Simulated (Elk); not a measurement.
# Collinear magnetic orders of TiClO with Elk, part 2 of 2

Wanted: the moments of TiClO and the energy of each order that was tried.

Elk 11.2.3 (patched build); PBE with U = 3.00 eV on Ti d; all-electron APW+lo, Dirac cores, scalar-relativistic bands.

So far. Step 2 (Run 1 (ferro ++)): After 22 cycles the largest moment stands at 0.820 μB.

The database entry behind the starting cell differs from later determinations by our own check (old inner coordinates), so it need not match the best structure at ambient conditions.

## Step 3: Order 2, typed as antiferro +-

Another pattern of signs weighs the neighbour shells otherwise.

elk.in reads:

```
tasks
  0

xctype
  20

rgkmax
  7.0

nempty
  8

swidth
  0.003675

reducebf
  0.6

epsengy
  1e-05

maxscl
  100

lmaxi
  3

spinpol
  .true.

sppath
  './'

avec
  6.38727430124 0.00000000000 0.00000000000
  0.00000000000 7.16206201233 0.00000000000
  0.00000000000 0.00000000000 15.17450078074

atoms
  3
  'Ti.in'
  2
  0.0000000000 0.5000000000 0.1220000000   0.000000 0.000000 -0.100000
  0.5000000000 0.0000000000 0.8780000000   0.000000 0.000000 0.100000
  'Cl.in'
  2
  0.5000000000 0.5000000000 0.3200000000   0.000000 0.000000 0.000000
  0.0000000000 0.0000000000 0.6800000000   0.000000 0.000000 0.000000
  'O.in'
  2
  0.5000000000 0.5000000000 0.9350000000   0.000000 0.000000 0.000000
  0.0000000000 0.0000000000 0.0650000000   0.000000 0.000000 0.000000

ngridk
  8 6 4

dft+u
  1 1
  1 2 0.110248 0.000000
```

Command:

```bash
$ OMP_NUM_THREADS=4 elk
```

Numbers of over 12 decimals in the logs are rounded to 6 here.

The program printed:

```text
Warning(init1): few empty states an atom for a second variation :    8.000000000
 they are its basis, with spin, DFT+U, afieldc (12 by default), in Hartree-Fock and RDMFT; 30 and more for pressures
Warning(gndstate): forces or DFT+U at lmaxo under 8 : 6
  [figures from our tests cut]: type lmaxo 8 and lmaxapw 10

--- INFO.OUT ---
┌─────────────────────────┐
│ Elk code version 11.2.3 │
└─────────────────────────┘

All units are atomic (Hartree, Bohr, etc.)

┌─────────────────────────────────────────────────┐
│ Ground-state run starting from atomic densities │
└─────────────────────────────────────────────────┘

Lattice vectors :
   6.387274301       0.000000000       0.000000000
   0.000000000       7.162062012       0.000000000
   0.000000000       0.000000000       15.17450078

Species : 1 (Ti)
 parameters loaded from : Ti.in
 name : titanium
 nuclear charge    :   -22.00000000
 electronic charge :    22.00000000
 atomic mass :    87256.20317
 muffin-tin radius :    2.076576050
 number of radial points in muffin-tin :    993
 inner part over the whole radius :   0.9949150235E-02
 number on inner part of muffin-tin    :    696
 approximate nuclear radius :   0.6805665174E-04
 number of mesh points to nuclear radius :    328
 atomic positions (lattice), magnetic fields (Cartesian) :
  1 :   0.25000000  0.25000000  0.12200000    0.00000000  0.00000000 -0.10000000
  2 :  -0.25000000 -0.25000000 -0.12200000    0.00000000  0.00000000  0.10000000

Species : 2 (Cl)
 parameters loaded from : Cl.in
 name : chlorine
 nuclear charge    :   -17.00000000
 electronic charge :    17.00000000
 atomic mass :    64626.86550
 muffin-tin radius :    2.200000000
 number of radial points in muffin-tin :    793
 inner part over the whole radius :   0.9992010025E-02
 number on inner part of muffin-tin    :    555
 approximate nuclear radius :   0.6305718926E-04
 number of mesh points to nuclear radius :    253
 atomic positions (lattice), magnetic fields (Cartesian) :
  1 :  -0.25000000  0.25000000  0.32000000    0.00000000  0.00000000  0.00000000
  2 :   0.25000000 -0.25000000 -0.32000000    0.00000000  0.00000000  0.00000000

Species : 3 (O)
 parameters loaded from : O.in
 name : oxygen
 nuclear charge    :   -8.000000000
 electronic charge :    8.000000000
 atomic mass :    29165.12205
 muffin-tin radius :    1.557432038
 number of radial points in muffin-tin :    593
 inner part over the whole radius :   0.9917619975E-02
 number on inner part of muffin-tin    :    406
 approximate nuclear radius :   0.5115538663E-04
 number of mesh points to nuclear radius :    175
 atomic positions (lattice), magnetic fields (Cartesian) :
  1 :  -0.25000000  0.25000000 -0.06500000    0.00000000  0.00000000  0.00000000
  2 :   0.25000000 -0.25000000  0.06500000    0.00000000  0.00000000  0.00000000

Total number of atoms per unit cell :    6
Total muffin-tin volume :    195.8698712
 ratio of muffin-tin to unit cell volume :   0.2821626861

Spin treatment :
 spin-polarised
 global magnetic field (Cartesian) :    0.000000000       0.000000000       0.000000000
 collinear magnetisation in z-direction

Number of Bravais lattice symmetries :    8
Number of crystal symmetries         :    8
Crystal has inversion symmetry
Real symmetric eigensolver will be used

k-point grid :      8     6     4
k-point offset :    0.000000000       0.000000000       0.000000000
k-point set is reduced with full crystal symmetry group
Total number of k-points :       60

Muffin-tin radius times maximum |G+k| :    7.000000000
 using average radius
Maximum |G+k| for APW functions       :    3.599583628
Maximum (1/2)|G+k|²                   :    6.478501148
Maximum |G| for potential and density :    12.00000000
Constant for pseudocharge density :    7
 order of it for each species :   14  14  14
 order of it for pair densities of each species (exact exchange by exxq0 0: 14) :   11  13   5
Radial integration step length :    1

G-vector grid sizes :     25    28    60
Number of G-vectors :    20271

Maximum angular momentum used for
 APW functions            :    8
 outer part of muffin-tin :    6
 inner part of muffin-tin :    3

Number of empty states         :     48
Total number of valence states :    148
Total number of core states    :     44

Third-order local-orbitals added for an l without core states : T
Total number of local-orbitals :     62

Exchange-correlation functional :     20     0     0
 Perdew-Burke-Ernzerhof, Phys. Rev. Lett. 77, 3865 (1996)
 gradient requirement :    1
 generalised gradient approximation (GGA)

DFT+U calculation
 fully localised limit (FLL)
 see Phys. Rev. B 52, R5467 (1995)
 species : 1 (Ti), l = 2, U =   0.11024800, J =   0.00000000

Smearing type :    3
 Fermi-Dirac
Smearing width :   0.3675000000E-02
Effective electronic temperature (K) :    1160.473216

Mixing type :    3
 Broyden mixing, J. Phys. A: Math. Gen. 17, L317 (1984)

Kohn-Sham potential initialised from atomic data

┌──────────────────────────────┐
│ Self-consistent loop started │
└──────────────────────────────┘

┌─────────────────┐
│ Loop number : 1 │
└─────────────────┘

Energies :
 Fermi                       :     0.94750499427923E-01
 sum of occupied eigenvalues :     -1610.5795429905
 electron kinetic            :      2801.7060994875
 core electron kinetic       :      2593.1526911771
 Coulomb                     :     -5426.3515386655
 Coulomb potential           :     -4196.6094487755
 nuclear-nuclear             :     -362.28378576291
 electron-nuclear            :     -5941.7797524346
 Hartree                     :      877.71199953196
 Madelung                    :     -3328.0468142778
 xc potential                :     -215.61778601863
 xc effective B-field        :    -0.33209535610556E-01
 external B-field            :      0.000000
 exchange                    :     -154.47147242166
 correlation                 :     -3.788854
 DFT+U                       :     0.28621774118297E-01
 electron entropic           :    -0.54971907110060E-02
 total energy                :     -2782.8826406119
 (external B-field energy excluded from total)

Density of states at Fermi energy :    129.9872758
 (states/Hartree/unit cell)

Estimated indirect band gap :   0.3509434892E-03
 from k-point 30 to k-point 14
Estimated direct band gap   :   0.1153230973E-02
 at k-point 50

Charges :
 core                        :    44.00000000
 valence                     :    50.00000000
 interstitial                :    8.681364379
 muffin-tins (core leakage)
  species : 1 (Ti)
   atom 1                    :    19.36863414     ( -0.1889823800E-06)
   atom 2                    :    19.36863414     ( -0.1889823800E-06)
  species : 2 (Cl)
   atom 1                    :    15.67443099     (  0.1504253681E-04)
   atom 2                    :    15.67443099     (  0.1504253681E-04)
  species : 3 (O)
   atom 1                    :    7.616252683     ( -0.8658617245E-07)
   atom 2                    :    7.616252683     ( -0.8658617245E-07)
 total in muffin-tins        :    85.31863562
 total calculated charge     :    93.99973062
 total charge                :    94.00000000
 error                       :   0.2693819991E-03

Moments :
 interstitial                :  -0.2761880818E-16
 muffin-tins
  species : 1 (Ti)
   atom 1                    :   0.7256389545
   atom 2                    :  -0.7256389545
  species : 2 (Cl)
   atom 1                    :  -0.1336498515E-01
   atom 2                    :   0.1336498515E-01
  species : 3 (O)
   atom 1                    :   0.1727019481E-01
   atom 2                    :  -0.1727019481E-01
 total in muffin-tins        :    0.000000000
 total moment                :  -0.2761880818E-16

[... earlier loops left out ...]

┌──────────────────┐
│ Loop number : 24 │
└──────────────────┘

Energies :
 Fermi                       :     0.202304
 sum of occupied eigenvalues :     -1599.1116844952
 electron kinetic            :      2802.6502307047
 core electron kinetic       :      2592.3917518066
 Coulomb                     :     -5426.0747980824
 Coulomb potential           :     -4197.2946683795
 nuclear-nuclear             :     -362.28378576291
 electron-nuclear            :     -5940.4220384218
 Hartree                     :      876.63102610236
 Madelung                    :     -3327.4274638926
 xc potential                :     -204.39532935518
 xc effective B-field        :    -0.71917459978425E-01
 external B-field            :      0.000000
 exchange                    :     -154.22354071351
 correlation                 :     -3.791940
 DFT+U                       :     0.76261223993082E-01
 electron entropic           :    -0.36516942454554E-04
 total energy                :     -2781.3638230058
 (external B-field energy excluded from total)

Density of states at Fermi energy :   0.3375847359
 (states/Hartree/unit cell)

Estimated indirect band gap :   0.4600338414E-01
 from k-point 30 to k-point 41
Estimated direct band gap   :   0.5396640877E-01
 at k-point 44

Charges :
 core                        :    44.00000000
 valence                     :    50.00000000
 interstitial                :    9.010267691
 muffin-tins (core leakage)
  species : 1 (Ti)
   atom 1                    :    19.64688067     ( -0.1895846022E-06)
   atom 2                    :    19.64688067     ( -0.1895846022E-06)
  species : 2 (Cl)
   atom 1                    :    15.76864055     (  0.1530738010E-04)
   atom 2                    :    15.76864055     (  0.1530738010E-04)
  species : 3 (O)
   atom 1                    :    7.079344933     ( -0.8039535437E-07)
   atom 2                    :    7.079344933     ( -0.8039535437E-07)
 total in muffin-tins        :    84.98973231
 total calculated charge     :    93.99988891
 total charge                :    94.00000000
 error                       :   0.1110862373E-03

Moments :
 interstitial                :  -0.2455243124E-16
 muffin-tins
  species : 1 (Ti)
   atom 1                    :   0.8137983716
   atom 2                    :  -0.8137983716
  species : 2 (Cl)
   atom 1                    :   0.1434157703E-01
   atom 2                    :  -0.1434157703E-01
  species : 3 (O)
   atom 1                    :   0.2981966126E-01
   atom 2                    :  -0.2981966126E-01
 total in muffin-tins        :    0.000000000
 total moment                :  -0.2455243124E-16

┌──────────────────────────────┐
│ Self-consistent loop stopped │
└──────────────────────────────┘

Warning : forces or DFT+U at lmaxo under 8 : 6

Wrote STATE.OUT
```

The job ended after 8.8 min (4 threads of Arm Neoverse V1, shared host; peak memory 0.52 GiB).

Spin moment in the muffin-tin sphere by atom:

```csv
atom,spin moment in the muffin-tin sphere (μB)
Ti1,0.814
Ti2,-0.814
Cl3,0.014
Cl4,-0.014
O5,0.030
O6,-0.030
```

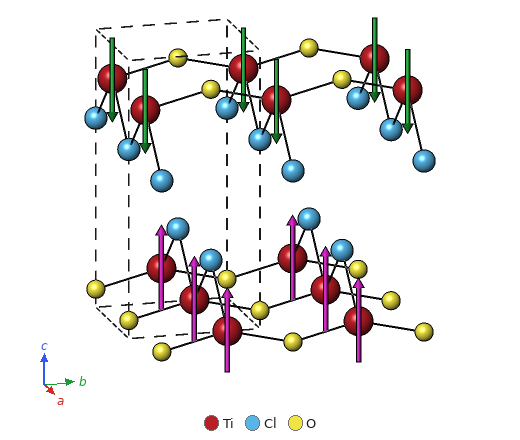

Spin moment in the muffin-tin sphere as arrows, the longest 0.814 μB. Up and down stand for the sign. Arrows give size and sign along the axis of quantisation, drawn up and down the page. The two directions have two colours. 2×2×1 cells are drawn. Some periodic images of atoms are drawn too.

Numbers from this step:

| Item | Value |
| --- | --- |
| density of states at the Fermi level | 0.01241 states/eV/cell |
| moment between the spheres | 0 μB |
| magnetization | 0 μB |
| final state | antiferromagnetic |

It lies 1.08 meV a seeded atom under the first start, and its largest moment is 0.814 μB against 0.820 μB.

## Step 4: Start 3: no spin polarisation

This run holds no moments, which gives a state to set the others against.

Edit elk.in of step 3 so:

```diff
@@ -15,5 +15,2 @@
 
-reducebf
-  0.6
-
 epsengy
@@ -26,5 +23,2 @@
   3
-
-spinpol
-  .true.
 
@@ -42,4 +36,4 @@
   2
-  0.0000000000 0.5000000000 0.1220000000   0.000000 0.000000 -0.100000
-  0.5000000000 0.0000000000 0.8780000000   0.000000 0.000000 0.100000
+  0.0000000000 0.5000000000 0.1220000000   0.000000 0.000000 0.000000
+  0.5000000000 0.0000000000 0.8780000000   0.000000 0.000000 0.000000
   'Cl.in'
```

Command:

```bash
$ OMP_NUM_THREADS=4 elk
```

The program printed:

```text
Warning(init1): few empty states an atom for a second variation :    8.000000000
 they are its basis, with spin, DFT+U, afieldc (12 by default), in Hartree-Fock and RDMFT; 30 and more for pressures
Warning(gndstate): forces or DFT+U at lmaxo under 8 : 6
  [figures from our tests cut]: type lmaxo 8 and lmaxapw 10

--- INFO.OUT ---
┌─────────────────────────┐
│ Elk code version 11.2.3 │
└─────────────────────────┘

All units are atomic (Hartree, Bohr, etc.)

┌─────────────────────────────────────────────────┐
[...]
atom 1                    :    15.75980025     (  0.1526789900E-04)
   atom 2                    :    15.75980025     (  0.1526789900E-04)
  species : 3 (O)
   atom 1                    :    7.069727704     ( -0.8063452173E-07)
   atom 2                    :    7.069727704     ( -0.8063452173E-07)
 total in muffin-tins        :    84.89217506
 total calculated charge     :    93.99988069
 total charge                :    94.00000000
 error                       :   0.1193130747E-03

┌──────────────────────────────┐
│ Self-consistent loop stopped │
└──────────────────────────────┘

Warning : forces or DFT+U at lmaxo under 8 : 6

Wrote STATE.OUT

[key lines of the parts left out:]
total energy                :     -2781.3300141818
```

Wall time 3.3 min (4 threads); peak memory 0.35 GiB; 13 min of CPU time.

Numbers from this step:

- density of states at the Fermi level: 3.872 states/eV/cell
- final state: non-magnetic (no spin polarisation)

It lies 459 meV a seeded atom over the first start.

## Step 5: Ranking

These are free energies at a smearing of 0.1 eV, so its entropy term is in the differences. They are divided by the number of seeded atoms, so that cells of unlike size compare.

Orders:

```csv
start,final state,typed order kept,energy over the lowest (meV a seeded atom),largest sphere moment (μB),net moment (μB a primitive cell),DOS at the Fermi level (states/eV a primitive cell),mesh matched,CPU time (s)
ferro ++,ferromagnetic,yes,1.085,0.8196,2,0.01969,yes,1921
antiferro +-,antiferromagnetic,yes,0,0.8138,0,0.01241,yes,2079
no spin polarisation,non-magnetic,-,460,0,0,3.872,yes,788.2
```

## Step 6: Outcome

```json
{"lowest state found": "antiferromagnetic (typed antiferro +-)", "largest site moment": "0.814 μB", "next state": "ferromagnetic, 1.08 meV a seeded atom higher", "run without spin seeds, over the lowest": "460 meV a seeded atom"}
```

In words: The lowest state found is antiferromagnetic, reached from the start antiferro +-, with moments up to 0.814 μB. The two lowest states lie so close that the mesh, the functional or spin–orbit coupling could swap them. Under a U a spinless open shell is left with part-filled orbitals, which the U penalises, so its energy is no clean measure of what the moments gain. Only 3 starts are shown; other collinear patterns, canted and longer-period orders are not. With a GGA and lmaxo under 10 this build's totals carry angular errors that reach some ten meV an atom in oxides, so smaller differences are in doubt. Under a U a part-filled d shell can order its orbitals; no such lower state was searched for, and the cell's symmetry can forbid it.

[Logs and program files are shortened in this print: banners, set-up blocks, solver, clock and traceback lines can be left out without a mark of their own.]

[Logs are printed without paths, hosts, clocks, repeated set-up lines and the standing remarks that a program may print on its own settings, such as how far it seeks lower states.]

[Hosts, paths, dates, database ids (printed as entryN), source tags and the programs' standing remarks are cut or masked in the printed files.]

[Where a cell is said to come from a database of computed structures, the database is the Materials Project.]
